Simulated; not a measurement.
## Ni₃Ge: single-point calculation

The run: single-point calculation of Ni₃Ge (P1, 8 atoms in the cell). Method and program: DFT PBEsol, scalar-relativistic, plane waves, PAW, no spin polarisation.

The structure derives from a Materials Project entry. It belongs to a series of runs on one base structure; here: all atoms moved at random, sigma 0.05 A a component. Figures and captions count atoms from 1; the log counts them from 0 in places.

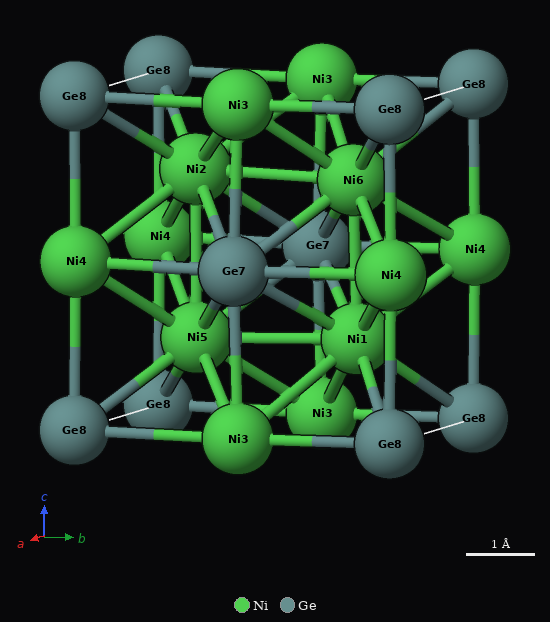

Figure 1. The structure as given in the input (ball-and-stick view of the cell of the calculation, seen slightly off an axis; atoms are numbered from 1 in the order of the input).

Summary

| quantity | value |
| --- | --- |
| outcome | converged |
| space group (tolerance 0.01 Å) | P1 (1) |
| electrons treated | 136 |
| free energy | −43339.4163 eV |
| Fermi energy | 18.676 eV |
| gap on the k-point mesh | none (metallic) |
| pressure | 1.28 GPa |
| largest force (length of the vector) | 1.508 eV/Å |
| hardware | 2 threads of Arm Neoverse V2, 24 GiB of memory available, shared host |
| wall time | 2.4 min (CPU time 4.8 min) |
| peak memory | 1.7 GiB |

Remarks

The run has no spin polarisation, so a magnetic state may lie lower.

Input
```yaml
crystal:
  lattice:
    - [-3.5249142864, 0.0, 0.0]
    - [0.0, 3.5249142864, 3.5249142864]
    - [0.0, 3.5249142864, -3.5249142864]
  atoms:
    - { symbol: Ni, position: [0.4902307852, 0.7548649833, 0.2643051946] }
    - { symbol: Ni, position: [0.4967683641, 0.2441063204, 0.7523433479] }
    - { symbol: Ni, position: [0.9980799631, 0.5121399719, -0.0059080161] }
    - { symbol: Ni, position: [0.990473174, -0.0043854449, 0.5034906448] }
    - { symbol: Ni, position: [0.5031058648, 0.2495193858, 0.248760636] }
    - { symbol: Ni, position: [0.5309696042, 0.7537769711, 0.7430513704] }
    - { symbol: Ge, position: [-0.0009075782, 0.4984838176, 0.4954046931] }
    - { symbol: Ge, position: [-0.0087201772, -0.0085060052, -0.0014478708] }
basis:
  ecutwfc: 420
kpoints:
  mp_grid: { grid: [10, 8, 8] }
hamiltonian:
  xc: pbesol
scf:
  occupations: { method: gaussian, width: 0.15 }
output:
  forces: true
  stress: true
  eigenvalues: true
  write_density: true
  write_potential: true
  elf: true
  volumetric_format: npy
```

Launch command:
```bash
dft run input.yaml --threads 2 --pin off --max-ram 5120MiB --backend cpu --events-out ev --progress --plain --runs-dir out
```

Output
```
Engine: dft, aarch64-unknown-linux-gnu
Pseudopotentials: kind: paw
Pseudopotential: Ni, paw, valence charge 18, recommended cutoff 420 eV (normal), Ni.paw
Pseudopotential: Ge, paw, valence charge 14, recommended cutoff 420 eV (normal), Ge.paw
Functional definition: PBEsol
  exchange = pbesol_x
  correlation = pbesol_c
Crystal: 8 atoms, lattice volume = 87.594 Å³
Basis set: ecut = 420 eV, 1719 PW (Γ), exchange–correlation on 48×72×72 points (8 copies of the dense FFT grid, shifted against one another)
Bands: 82, of which v1, the nominal top of the filled ones, is band 68 counted from 1 (67 counted from 0)
Symmetry: 1 space group operations
Space group: P1 (ITA 1), of the structure as read, at distance tolerance 4.4e-5 Å
k-points: 324 of 640 (time reversal used)
Non-local potential: Ni, projectors of the file, l = 0: 3, l = 1: 2, l = 2: 3, l = 3: 1
Non-local potential: Ge, projectors of the file, l = 0: 2, l = 1: 2, l = 2: 3, l = 3: 1
PAW form: soft (Blöchl's): semilocal exchange-correlation on the pseudo side does not see the compensation charge
PAW frozen core: Ni, regenerated for the run's functional, and the local potential with it (the file was generated under x = pbe(κ = 0.804, μ = 0.2195149727645171), c = pbe(β = 0.06672455060314922))
PAW frozen core: Ge, regenerated for the run's functional, and the local potential with it (the file was generated under x = pbe(κ = 0.804, μ = 0.2195149727645171), c = pbe(β = 0.06672455060314922))
PAW one-centre angular grid: Ni, 590 points (default); XC on 64 Gauss nodes
PAW one-centre angular grid: Ge, 590 points (default); XC on 64 Gauss nodes
Initial density: superposition of atomic densities (neutral atoms: chi_scale 0, normalization atom), corrected by the library's trained network
Initial wavefunctions: pseudopotential atomic-orbital guess
Functional: x = pbesol(κ = 0.804, μ = 0.12345679012345678), c = pbesol(β = 0.046)
SCF iter   1: F=—  HF=-43339.453665 eV  |F-HF|=—  |Δ(HF+E_count)|=         —  Δρ=2.04e-2  dr2=1.90e-1  ethr=1.77e-3  ⟨swp⟩=5.0  Hψ=80126  notcnv=0  defer=724
preconditioner: auto → Kerker (q_TF=auto, 2.936 Å⁻¹)  [metal: Δε(μ)=0.003 eV  Ē_g=13.221 eV  σ=0.150 eV  W_gap=0.01  n_scr=38 (ndim 8)  ℏωp=37.2 eV  f_vac=0.000  D(μ)=4.09/eV (n_scr^D=38)]
SCF iter   2: F=—  HF=-43339.419247 eV  |F-HF|=—  |Δ(HF+E_count)|=   3.44e-2  Δρ=5.03e-3  dr2=1.26e-2  ethr=1.40e-4  ⟨swp⟩=2.4  Hψ=48810  notcnv=0  defer=1739
SCF iter   3: F=—  HF=-43339.416748 eV  |F-HF|=—  |Δ(HF+E_count)|=   2.50e-3  Δρ=1.47e-3  dr2=1.40e-3  ethr=9.24e-6  ⟨swp⟩=1.9  Hψ=32161  notcnv=0  defer=1739
SCF iter   4: F=—  HF=-43339.416311 eV  |F-HF|=—  |Δ(HF+E_count)|=   4.37e-4  Δρ=3.40e-4  dr2=1.15e-4  ethr=1.03e-6  ⟨swp⟩=2.0  Hψ=38017  notcnv=0  defer=1739
SCF iter   5: F=—  HF=-43339.416298 eV  |F-HF|=—  |Δ(HF+E_count)|=   1.28e-5  Δρ=2.63e-4  dr2=8.32e-5  ethr=8.49e-8  ⟨swp⟩=2.1  Hψ=31682  notcnv=0  defer=1739
SCF iter   6: F=—  HF=-43339.416290 eV  |F-HF|=—  |Δ(HF+E_count)|=   8.56e-6  Δρ=6.17e-5  dr2=5.14e-6  ethr=6.12e-8  ⟨swp⟩=2.2  Hψ=34959  notcnv=0  defer=1739
SCF iter   7: F=—  HF=-43339.416289 eV  |F-HF|=—  |Δ(HF+E_count)|=   2.51e-7  Δρ=1.48e-5  dr2=2.28e-7  ethr=3.78e-9  ⟨swp⟩=2.0  Hψ=34786  notcnv=0  defer=1739
SCF iter   8: F=-43339.416289 eV  HF=-43339.416289 eV  |F-HF|=4.19e-9  |Δ(HF+E_count)|=   8.09e-8  Δρ=4.41e-6  dr2=1.03e-8  ethr=7.35e-11  ⟨swp⟩=12.6  Hψ=189671  notcnv=0
SCF 1 converged in 8 iterations: F = -43339.416289 eV  dr2 = 1.03e-8
  greatest PAW one-centre occupation: 1.001 electrons in one spin orbital (limit 2), on the Ni atom at site 5 (counted from 0), in its partial waves of l = 1
```

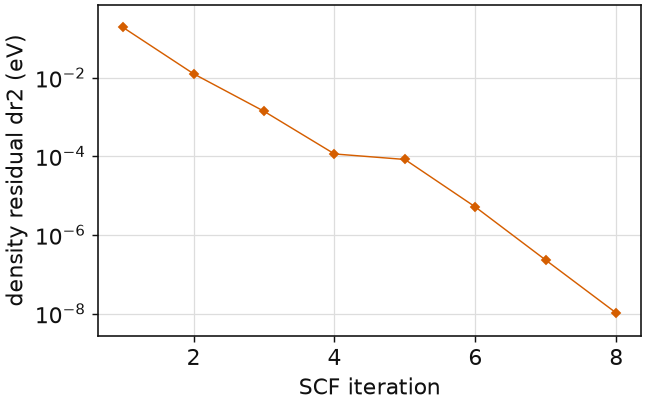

Figure 2. Convergence of the self-consistent field: density residual dr2 against the SCF iteration. The residual falls at every step.

```
SCF converged after 8 iterations
Free energy (F): -43339.416289 eV
Harris-Foulkes:  -43339.416289 eV  (|F-HF|=4.19e-9)
Internal energy: -43339.371503 eV  (E = F + TS)
E sigma→0 (E₀):  -43339.393896 eV
Entropy (-TS):   -0.044786 eV (-5.598 meV/atom)
Fermi energy:    18.676490 eV
--- Per-component energies (eV) ---
  E_band       = -1665.663482
  E_kinetic    = 1939.540337
  E_local      = -24338.749359  (includes V_loc(G=0)·N_el)
  E_nonlocal   = 4674.172668
  E_hartree    = 10323.906278
  E_xc         = -663.687683
  E_vxc        = -794.766568  (∫ρ·V_xc dr)
  E_paw        = -13542.470995  (= ΣΔE_a)
  E_vpaw       = -3793.670050  (= ΣTr[D̂ρ^β])
  E_aug_tail   = 0.003886  (compensation charges beyond the density's cutoff)
  E_ewald      = -21735.106240
  E_core_change = 3.019606  (= ΣΔE_core)
  E_smearing   = -0.044786  (= −TS)
  E_closure    = -0.000000  (closes the sum)
  Σ components = -43339.416289   (vs F -43339.416289, Δ=0.00e0)
--- Forces (eV/Å), atoms counted from 1 ---
  atom   1  Ni    -0.08596486    -0.82404616     0.41296978
  atom   2  Ni     0.10335649     0.28066366     0.31886268
  atom   3  Ni    -0.33198240    -0.24186164    -0.60025013
  atom   4  Ni    -0.67979711     0.17638038     0.54010290
  atom   5  Ni     0.27812201     0.09469853     0.13237503
  atom   6  Ni     1.29303692     0.11519748    -0.76768939
  atom   7  Ge    -0.15194508    -0.15183090    -0.25008921
  atom   8  Ge    -0.42482266     0.55080172     0.21372223
  max |Σ_I F_I| component: 3.88e-6 eV/Å
--- Stress (GPa, compression-positive) ---
        1.070666      -0.208614      -0.055817
       -0.208613       1.244643      -0.010462
       -0.055816      -0.010462       1.531247
  P = ⅓ Tr σ = 1.2822 GPa (12.822 kbar)
--- Band table (eV; the first three rows and the last of 324) ---
  k-point 0: bands = ["-84.1802", "-84.1577", "-84.1518", "-84.1226", "-84.1113", "-84.1057", "-44.8251", "-44.8148", "-44.7920", "-44.7836", "-44.7678", "-44.7467", "-44.7418", "-44.7297", "-44.7226", "-44.7194", "-44.7042", "-44.6740", "-44.6713", "-44.6200", "-44.5778", "-44.5657", "-44.5470", "-44.5274", "-5.9850", "-5.9836", "-5.9815", "-5.9733", "-5.9711", "-5.9692", "-5.9662", "-5.9650", "-5.9627", "-5.9405", "6.0133", "9.2588", "12.3763", "12.3826", "13.6899", "14.6370", "14.7684", "14.7966", "15.0175", "15.1934", "15.2047", "15.2169", "15.8131", "15.9333", "15.9440", "16.5797", "16.6138", "17.0451", "17.0934", "17.1559", "17.1632", "17.2176", "17.2346", "17.3865", "17.4874", "17.6178", "17.6633", "17.6838", "17.7603", "17.8107", "18.0941", "18.0998", "18.4455", "18.6731", "18.6885", "18.6906", "19.2893", "19.2962", "22.6199", "24.3108", "25.1919", "25.4877", "25.5089", "27.3010", "27.3250", "29.1185", "29.1594", "29.2126"]
  k-point 1: bands = ["-84.1799", "-84.1581", "-84.1517", "-84.1223", "-84.1114", "-84.1059", "-44.8229", "-44.8137", "-44.7918", "-44.7818", "-44.7684", "-44.7475", "-44.7421", "-44.7302", "-44.7227", "-44.7191", "-44.7054", "-44.6744", "-44.6691", "-44.6191", "-44.5810", "-44.5648", "-44.5474", "-44.5296", "-5.9843", "-5.9820", "-5.9806", "-5.9733", "-5.9711", "-5.9692", "-5.9663", "-5.9652", "-5.9627", "-5.9421", "6.1026", "9.0847", "12.3696", "12.4578", "13.7066", "14.6456", "14.6721", "14.7928", "15.0807", "15.1707", "15.1915", "15.2484", "15.7918", "15.8937", "15.9618", "16.4940", "16.6783", "16.8231", "16.8944", "17.1025", "17.1536", "17.2064", "17.2694", "17.4001", "17.4941", "17.5528", "17.7276", "17.7733", "17.8229", "17.8720", "18.0724", "18.1248", "18.3889", "18.6599", "18.8042", "18.8987", "19.2907", "19.5093", "22.9309", "24.0211", "25.0582", "25.5777", "25.7391", "27.2480", "27.4186", "28.6332", "28.9128", "29.0976"]
  k-point 2: bands = ["-84.1790", "-84.1592", "-84.1515", "-84.1214", "-84.1119", "-84.1063", "-44.8183", "-44.8100", "-44.7912", "-44.7778", "-44.7698", "-44.7503", "-44.7423", "-44.7316", "-44.7231", "-44.7165", "-44.7085", "-44.6806", "-44.6590", "-44.6170", "-44.5898", "-44.5623", "-44.5483", "-44.5351", "-5.9824", "-5.9782", "-5.9775", "-5.9732", "-5.9710", "-5.9692", "-5.9668", "-5.9656", "-5.9627", "-5.9466", "6.3663", "8.6146", "12.4519", "12.6810", "13.7059", "14.3670", "14.6974", "14.7378", "15.1037", "15.1094", "15.1902", "15.3408", "15.7434", "15.8059", "16.0387", "16.2723", "16.5083", "16.5570", "16.8862", "17.0082", "17.0476", "17.2273", "17.2651", "17.4132", "17.4949", "17.6149", "17.7885", "17.8618", "17.9172", "17.9602", "17.9889", "18.1471", "18.2638", "18.5952", "19.0181", "19.2820", "19.4871", "20.2413", "23.2350", "23.6266", "24.8090", "25.9593", "26.3650", "27.1097", "27.2680", "27.7305", "28.5996", "28.8641"]
  k-point 323: bands = ["-84.1704", "-84.1607", "-84.1548", "-84.1173", "-84.1157", "-84.1101", "-44.8325", "-44.8190", "-44.7828", "-44.7529", "-44.7501", "-44.7418", "-44.7376", "-44.7357", "-44.7262", "-44.7137", "-44.7020", "-44.6737", "-44.6694", "-44.6422", "-44.6014", "-44.5949", "-44.5489", "-44.5160", "-5.9853", "-5.9798", "-5.9716", "-5.9700", "-5.9682", "-5.9661", "-5.9652", "-5.9636", "-5.9413", "-5.9397", "9.2551", "9.2561", "12.3245", "12.3734", "12.4010", "12.4334", "14.5308", "14.7120", "14.8935", "15.1185", "15.7678", "15.7836", "15.8328", "15.9270", "15.9564", "15.9899", "16.5003", "16.5769", "16.6230", "16.7144", "17.0660", "17.0875", "17.1602", "17.2201", "17.2441", "17.3048", "17.3968", "17.5279", "17.5401", "17.5558", "17.7264", "17.7387", "17.7478", "17.7673", "19.2580", "19.2937", "19.3013", "19.3352", "24.3197", "24.4042", "25.1094", "25.1491", "27.1383", "27.2987", "27.3099", "27.4588", "29.1430", "29.1661"]
```

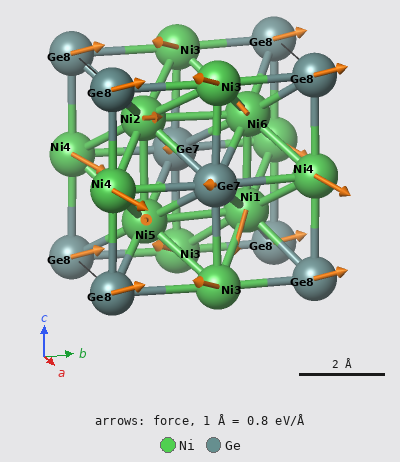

Figure 3. Forces on the atoms as orange arrows (ball-and-stick view of the cell of the calculation, seen slightly off an axis; atoms are numbered from 1 in the order of the input). The largest act on Ni6 (1.51 eV/Å); Ni1 (0.93 eV/Å); Ni4 (0.89 eV/Å); Ge8 (0.73 eV/Å), among others. The geometry is not a stationary point of this energy.

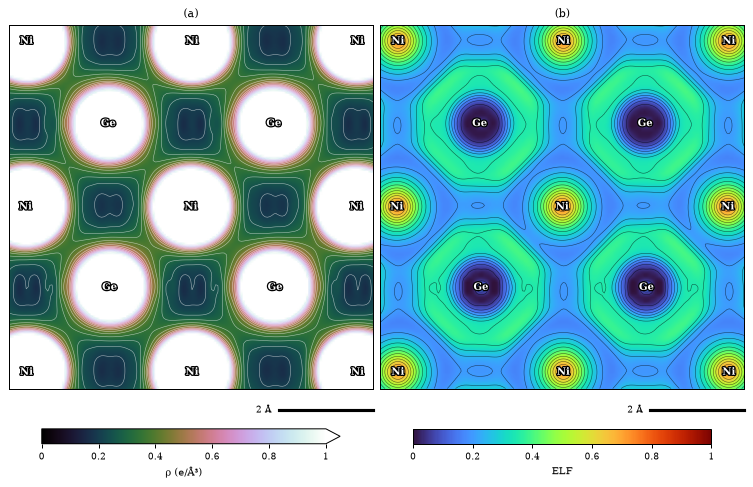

Figure 4. (a) valence charge density (pseudo); (b) electron localisation function on the (011) plane of the conventional cell. Atoms in the plane: Ni and Ge. Ni–Ge (2.44 Å): ρ is about 0.39 e/Å³ halfway; the ELF is about 0.35 at the midpoint (metallic bonding. Ni–Ge (2.49 Å): ρ at the midpoint is about 0.37 e/Å³; the ELF is about 0.35 at the midpoint, which marks metallic bonding. Away from the nuclei the density in this plane falls to 0.17 e/Å³ at its lowest. The strong features right at Ni lie inside the PAW spheres (semicore, d or f shells) and say nothing about bonding. The fields are those of the smooth PAW valence density.

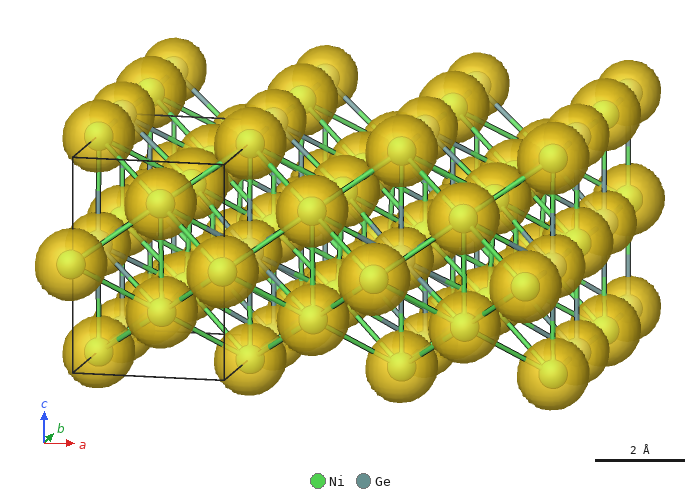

Figure 5. Isosurface of the valence pseudo-density at 1 e/Å³ (yellow), seen slightly off an axis. Sticks mark near contacts. The outline is the cell set on symmetry axes. At this value the density breaks into separate islands; it holds about 80 % of the electrons treated as valence (semicore included). It is pinched off along the Ni–Ni (2.35 Å), Ni–Ge (2.38 Å), Ni–Ni (2.39 Å) and Ni–Ge (2.42 Å) contacts. On the grid the lowest density along these lines, outside the cores, is 0.43 e/Å³ (Ni–Ni, 2.35 Å), 0.44 e/Å³ (Ni–Ge, 2.38 Å), 0.39 e/Å³ (Ni–Ni, 2.39 Å) and 0.41 e/Å³ (Ni–Ge, 2.42 Å).
